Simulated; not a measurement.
# As_C (−1) in a 128-atom cell of C (Fd-3m), part 2 of 2

How does the lattice of C (Fd-3m) respond to As_C at charge −1, and which states lie at the filling edge? The model is a cell of 128 host atoms with 1 C taken out and 1 As put in.

Plane-wave PAW DFT, PBEsol; relaxation and single points of a defect supercell at fixed charge in a uniform background.

So far: Set-up; Geometry, PBEsol.

### 2. Geometry, PBEsol (continued)

Level of this step: plane-wave PAW DFT, PBEsol; relaxation of all atoms of a defect supercell at fixed charge in a uniform background; PAW set soft_1.

Step by step:

```csv
step,energy less that of the first step (eV),largest force component (eV/Å)
1,0.0000,12.6582
2,-10.3259,5.0734
3,-12.4980,0.8777
4,-12.5864,0.4716
5,-12.6240,0.1607
6,-12.6273,0.1048
7,-12.6277,0.0571
8,-12.6280,0.0385
9,-12.6283,0.0272
10,-12.6284,0.0305
11,-12.6284,0.0099
12,-12.6284,0.0099
13,-12.6284,0.0059
14,-12.6284,0.0033
```

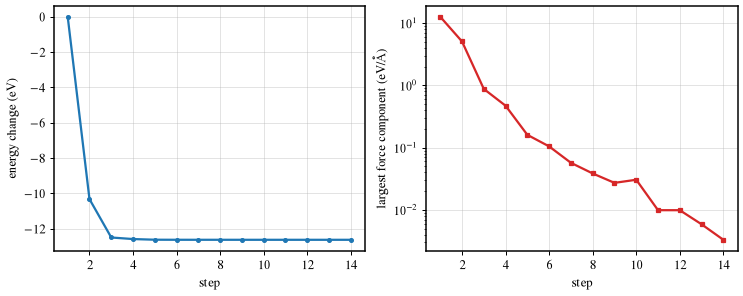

Energy and largest force along the relaxation.

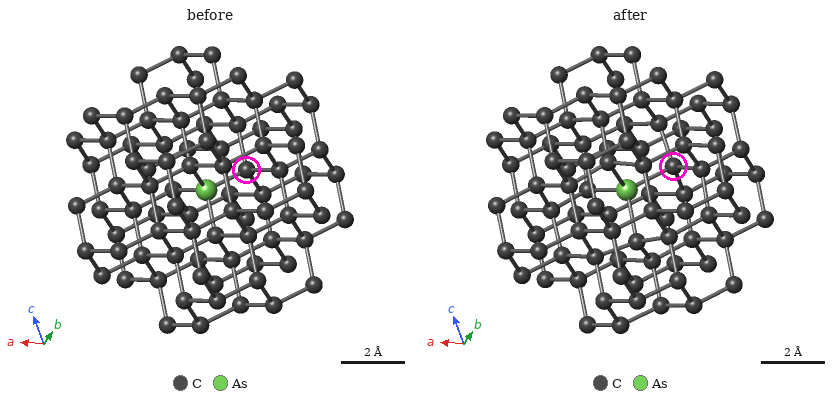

Before and after: the atoms that start within 5 Å of the centre. C54, which moves most, is ringed if it is among them.

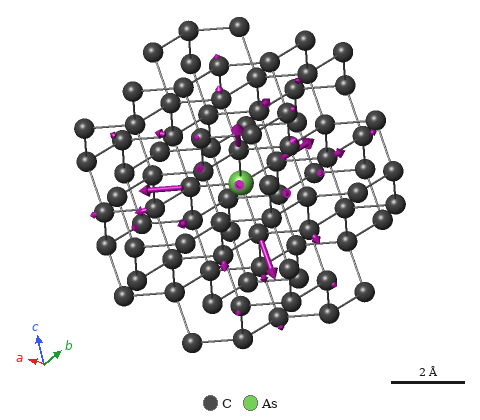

Displacements in the relaxation from the typed sites near the centre, exaggerated, the mean shift taken out; the longest in the cell stands for 0.25 Å.

The atoms that moved most (Å, from the sites as typed, ahead of the random displacement, the mean shift of all atoms taken out):

```csv
atom,dx,dy,dz,length
C54,0.159,-0.149,-0.130,0.254
C78,-0.149,0.159,-0.130,0.254
C84,-0.131,-0.131,0.146,0.235
C86,0.112,0.112,0.112,0.194
C109,-0.047,0.046,-0.016,0.068
C61,0.046,-0.047,-0.016,0.067
C55,0.046,-0.022,-0.036,0.063
C79,-0.022,0.046,-0.036,0.063
```

The largest force component ends at 0.0033 eV/Å, within the tolerance of 0.02 eV/Å. The energy fell by 12.63 eV, counted from the randomly displaced start.

Neighbours of As85 at the end:

```csv
atom,distance (Å)
C78,1.762
C54,1.763
C86,1.784
C84,1.786
C77,2.518
C53,2.518
C83,2.535
C79,2.546
C55,2.546
C87,2.577
C109,2.579
C61,2.579
C115,2.595
C91,2.595
```

### 3. Single point

Defect states can disperse in a cell of this size, so the energy is taken again at a 2×2×2 shifted mesh, on the relaxed structure. This run also reports how far each state near the gap is spread, and the spin density at the nuclei.

The sampling is now a 2×2×2 shifted mesh.

qm1_M2.point/input.yaml reads:

```yaml
crystal:
  checkpoint: "../qm1_M2.relax.run"
  host: checkpoint
total_charge: -1
basis:
  ecutwfc: 420
  xc_grid: 2
hamiltonian:
  xc: pbesol
  pseudopotentials: { kind: paw, paw: { folder: soft_1 }, xc_functional: pbe }
kpoints:
  mp_grid: { grid: [2, 2, 2], shift: [0.5, 0.5, 0.5] }
magnetization:
  spin_polarized: true
  initial_magnetization: 2
  spin_locking: { lock_magnetization: hard }
scf:
  occupations: { method: fermi_dirac, width: 0.01 }
  max_iter: 80
output:
  forces: true
  eigenvalues: true
  charged_corrections:
    epsilon: 5.87
    static_epsilon: 5.87
    defect_position: [0.5, 0.5, 0.5]
  eigenstates: { localisation: true }
  populations: true
  efg: {}
checkpoint:
  read: "../qm1_M2.relax.run"
  write: "../qm1_M2.point.run"
  compress: false
  write_wavefunctions: false
  write_every: 100000
```

Command:

```bash
> dft run input.yaml --threads 4 --pin off --max-ram 7536MiB --backend cpu --events-out ev --progress --plain --runs-dir out
```

Numbers of over 12 decimals in the logs are rounded to 6 here.

Output:

```text
[...]
Warning: the atoms were moved onto the symmetric positions of the space group found under crystal.symmetry.tolerance 1.0e-5 (fractional; [...]
Warning: checkpoint.read: the run can stay near the saved state's solution: 61 site(s) moved relative to the saved geometry (max |Δs| = 3.785e-6 fractional); [...]
crystal.checkpoint: the structure is that of <dir>, a `relax` run, at its step 14: its result, under pbesol at a charge of -1 e; 128 atoms read, 0 with a starting moment; crystal.structure_sha256 for this input is
[...]
Crystal: 128 atoms, lattice volume = 718.100 Å³
Basis set: ecut = 420 eV, 14163 PW (Γ), exchange–correlation on 144×144×144 points (8 copies of the dense FFT grid, shifted against one another)
Bands: 391, of which v1, the nominal top of the filled ones, is band 262 counted from 1 (261 counted from 0)
Symmetry: 2 space group operations
[...]
k-points: 3 of 8 (time reversal used)
[...]
Starting moments: Σ|m| = 2 μB on 128 of 128 sites; this step starts from the density that it was given
[...]
iter 1 solved again at ethr=2.91e-5 eV; its pass at ethr=3.10e-3 eV (dr2=1.52e-1 eV) is discarded
[...]
SCF iter   8: F=-36111.550937 eV  HF=-36111.550937 eV  |F-HF|=1.45e-9  |Δ(HF+E_count)|=   1.32e-8  Δρ=3.29e-7 (↑2.89e-7 ↓3.29e-7)  dr2=2.82e-9  dr2_m=1.23e-10  M=2.000 μB ∫|m|=2.000 μB  ethr=1.17e-11  ⟨swp⟩=3.0  Hψ=5514  notcnv=0
SCF 1 converged in 8 iterations: F = -36111.550937 eV  dr2 = 2.82e-9
[...]
SCF converged after 8 iterations
Stability checked in part: among states of this total moment the steps that led to this state did not find it unstable. No probe was made; neither looks for a lower state of another moment (fixed_total_moment; see scf.lower_state_search)
Magnetization: 2.0000 μB (263.0000 up, 261.0000 down)
Absolute magnetization: 2.0001 μB (∫|ρ↑−ρ↓|, with the PAW one-centre terms)
[...]
Per-site moments (μB) at R_I (Å): [(0.00353634, 0.633147), (0.00389274, 0.634302), (0.00406092, 0.632949), [... 125 left out ...]
Free energy (F): -36111.550937 eV
[...]
Internal energy: -36111.550672 eV  (E = F + TS)
E sigma→0 (E₀):  -36111.550804 eV
Entropy (-TS):   -0.000265 eV (-0.002 meV/atom)
Fermi energy:    17.984772 (↑ 18.117159, ↓ 15.751506) eV
[...]
--- Forces (eV/Å), atoms counted from 1 ---
  atom   1  C      0.01270893     0.01270893     0.15340248
  atom   2  C     -0.03100407    -0.03100407    -0.00159754
  [... 51 atoms left out ...]
  atom  54  C     -0.31737735     0.13709150    -0.19352776
  [... 23 atoms left out ...]
  atom  78  C      0.13709150    -0.31737735    -0.19352776
  [... 4 atoms left out ...]
  atom  83  C     -0.11843979    -0.11843979     0.21754177
  atom  84  C      0.12499433     0.12499433    -0.45396677
  atom  85  As     0.10583475     0.10583475     0.94080940
  atom  86  C     -0.00418469    -0.00418469    -0.02174076
  atom  87  C      0.14243171     0.14243171     0.13091647
  [... 5 atoms left out ...]
  atom  93  C      0.03947742    -0.03370307    -0.07189245
  [... 21 atoms left out ...]
  atom 115  C      0.02904830     0.32352292    -0.15146506
  [... 1 atom left out ...]
  atom 117  C     -0.03370307     0.03947742    -0.07189245
  [... 11 atoms left out ...]
  max |Σ_I F_I| component: 6.15e-6 eV/Å
--- PAW observables at the nuclei: V_zz in 10²¹ V/m², potentials from the cell's mean, atoms counted from 1 ---
  [... 106 lines on atoms farther from the defect left out ...]
  atom  54  C  V_zz =    -0.304527   η = 0.5137   by run symmetry: allowed
            electrostatic potential = -419.836345 V   contact ρ = 860.438588 e/Å³   contact ρ_s (e/Å³): all electrons +0.266372, valence +0.278305
  [... 46 lines on atoms farther from the defect left out ...]
  atom  78  C  V_zz =    -0.304527   η = 0.5137   by run symmetry: allowed
[...]
atom  83  C  V_zz =    -0.452170   η = 0.5886   by run symmetry: allowed
[...]
atom  84  C  V_zz =    -0.402159   η = 0.3375   by run symmetry: allowed
[...]
atom  85  As V_zz =    +0.953141   η = 0.0207   by run symmetry: allowed
[...]
atom  86  C  V_zz =    -0.457052   η = 0.0073   by run symmetry: allowed
[...]
atom  87  C  V_zz =    -0.388314   η = 0.4788   by run symmetry: allowed
[...]
atom  93  C  V_zz =    -0.421653   η = 0.5746   by run symmetry: allowed
[...]
atom 115  C  V_zz =    -0.526194   η = 0.3940   by run symmetry: allowed
[...]
atom 117  C  V_zz =    -0.421653   η = 0.5746   by run symmetry: allowed
[...]
--- Charged-cell corrections in eV (Makov–Payne, q = -1.000 e, ε = 5.870) ---
[...]
E_corr1          = +0.395605  (monopole, q²α_M/2εL)
[...]
--- Band table (eV; the first three rows and the last of 6) ---
[...]
[... further k-points left out ...]
--- Löwdin populations: 128 sites ---
  site symbol       q [e]    m [muB]
     0      C      3.9947     0.0086
     1      C      3.9960     0.0100
  [... 51 atoms left out ...]
    53      C      4.1832     0.0319
  [... 23 atoms left out ...]
    77      C      4.1832     0.0319
  [... 4 atoms left out ...]
    82      C      4.0060     0.0222
    83      C      4.1901     0.0420
    84     As     13.7831     0.1342
    85      C      4.1951     0.0269
    86      C      4.0021     0.0160
  [... 5 atoms left out ...]
    92      C      4.0001     0.0141
  [... 21 atoms left out ...]
   114      C      3.9998     0.0149
  [... 1 atom left out ...]
   116      C      4.0001     0.0141
  [... 11 atoms left out ...]
  spilling = 0.003546 (of n_electrons = 524.000000)
```

The job ended after 3.2 min (4 threads of Arm Neoverse V1, shared host; peak memory 5.4 GiB; 13 min of CPU time).

Reading the cycles: dr2 is the Hartree energy of the density residual (eV), the measure of convergence; HF is the Harris–Foulkes estimate of the energy, which meets the free energy F at convergence.

Under PBEsol at a 2×2×2 shifted mesh the largest force component on this structure is 0.94 eV/Å, so it isn't at rest in these settings.

From eigenstates.tsv, first k-point; energies on the run's zero. The participation number counts the atoms that a state is spread over, of 128; bands count from 0.

```csv
spin,band,energy (eV),occupation,participation,largest share on,share
down,255,12.383,1.00,84.2,C86,0.04
down,256,12.572,1.00,117.2,C54,0.02
down,257,12.586,1.00,112.4,C84,0.02
down,258,13.099,1.00,124.5,C86,0.01
down,259,13.578,1.00,126.3,C30,0.01
down,260,13.589,1.00,125.7,C84,0.01
down,261,18.048,0.00,55.9,As85,0.08
down,262,18.135,0.00,77.9,As85,0.06
down,263,18.212,0.00,97.6,As85,0.04
down,264,18.284,0.00,118.2,C86,0.02
down,265,18.295,0.00,121.1,C86,0.01
up,257,12.564,1.00,114.0,C84,0.02
up,258,13.077,1.00,124.9,C86,0.01
up,259,13.560,1.00,126.4,C30,0.01
up,260,13.569,1.00,125.9,C84,0.01
up,261,17.936,1.00,46.2,As85,0.10
up,262,18.057,1.00,67.3,As85,0.07
up,263,18.165,0.01,91.9,As85,0.05
up,264,18.246,0.00,117.6,C86,0.02
up,265,18.259,0.00,122.4,C86,0.01
up,266,18.259,0.00,121.4,C86,0.01
up,267,18.488,0.00,110.8,As85,0.02
```

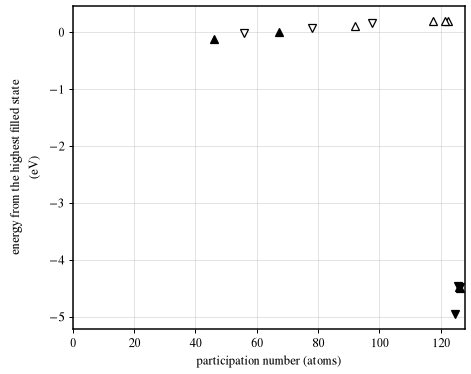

States next to the filling edge at the first k-point: energy against spread. Filled marks are occupied, open marks empty; triangles up and down are the spins.

Under PBEsol at the first k-point of a 2×2×2 shifted mesh, the highest filled state is spin up, spread over 67 of 128 atoms, and the lowest empty one, 0.01 eV below it, is spin down, spread over 56 of 128 atoms.

Löwdin populations of the atoms near the centre, and their excess over far atoms of the same element, which can also hold differences between inequivalent host sites (the log counts sites from 0):

```csv
atom,distance from the centre (Å),electrons,excess
As85,0.06,13.783,-
C86,1.73,4.195,0.199
C84,1.77,4.190,0.194
C78,1.79,4.183,0.188
C54,1.80,4.183,0.188
C87,2.55,4.002,0.006
C117,2.55,4.000,0.005
C93,2.55,4.000,0.005
```

The atoms' spheres hold 0.70 of the 2 μB, none over 0.03 μB.

Isotropic hyperfine couplings from the contact spin densities (Fermi contact term with core polarisation, no dipolar part), the largest:

```csv
atom,isotope,distance from the centre (Å),contact spin density (e/Å³),A (MHz)
As85,75As,0.06,2.82,160.5
C84,13C,1.77,0.375,31.2
C86,13C,1.73,0.296,24.7
C48,13C,2.95,0.294,24.5
C83,13C,2.56,0.288,24.0
C60,13C,2.96,0.284,23.7
C108,13C,2.95,0.284,23.7
C53,13C,2.57,0.269,22.4
C77,13C,2.57,0.269,22.4
C54,13C,1.80,0.266,22.2
```

From the caveats of place-levels on the PBEsol run of this state at a 2×2×2 shifted mesh, each cut to its opening words:

- charge −1 (2 μB): it parts from the run at its places by a charge that spreads by about 3 Å along one vector (1.4 Å or more is wide), by its potential at epsilon 5.87, taken for [...]
- charge −1 (2 μB): a band-filling correction moves a carrier to the host's band edge, which changes its energy by -0.435 eV
- charge −1 (2 μB): its moments are held at its close (magnetization.spin_locking), by a field of 0.073 eV a Bohr magneton, and its energy and levels are of the state that this [...]

### 4. Summary of results

| Quantity | Value |
| --- | --- |
| charge | −1 |
| total moment | 2.00 μB, locked in the input |
| energy gained in the first finished relaxation of this state as set up | 12.63 eV, from the randomly displaced start |
| largest displacement from the ideal sites | 0.25 Å |
| neighbours of As85 | C 1.76, C 1.76, C 1.78, C 1.79, C 2.52, C 2.52, C 2.54, C 2.55, C 2.55, C 2.58 Å |
| move of As85 off its site | 0.06 Å |
| highest filled state at the first k-point | spin up, spread over 67 of 128 atoms |
| lowest empty state at the first k-point | 0.01 eV below it, spin down, spread over 56 of 128 atoms |

At charge −1 the cell relaxes by 12.63 eV from its start (a figure that depends in part on that start) in its first finished relaxation; after the last one (PBEsol) atoms stand up to 0.25 Å from the ideal sites; at the first k-point the highest filled state is spread over 67 of 128 atoms and the lowest empty one lies 0.01 eV below it. place-levels (PBEsol) holds charge −1 at 2 μB (lowest) and 0 μB (0.04 eV over the lowest), and puts (0/−1) at 4.05 eV (with band filling) above the valence top, with a gap of 4.02 eV. The energy fell by 12.628 eV from the randomly displaced start; against the sites as typed, C54 ends farthest off, by 0.25 Å, once the mean shift is taken out. Against a neutral run at the same places, place-levels reads the difference in charge as wide (3.03 Å where it is widest against the cell, wide from 1.42 Å); the carrier so read can be that of either run. Under PBEsol at a 2×2×2 shifted mesh, the place-levels run that reads this state adds a band-filling term of -0.43 eV, which it does where it finds carriers beyond a band edge of the host. Under PBEsol the spin or a carrier reads as spread out; as far as it is, those hyperfine couplings shrink as the cell grows and aren't those of a centre alone. What this leaves open: PBEsol makes the gap too small and tends to spread out bound carriers; force components of up to 0.94 eV/Å remain in a run at the final settings.

[Logs are printed without paths, hosts, clocks, repeated set-up lines and the standing remarks that a program may print on its own settings, such as how far it seeks lower states.]

[Hosts, paths, dates, database ids (printed as entryN), source tags and the programs' standing remarks are cut or masked in the printed files.]

[A defect's name tells the site on which it was built; relaxed atoms can leave that site.]

[For some hosts the program warned that the k-mesh of the response run may be too coarse for force constants and the static dielectric constant; such warnings are not shown here.]
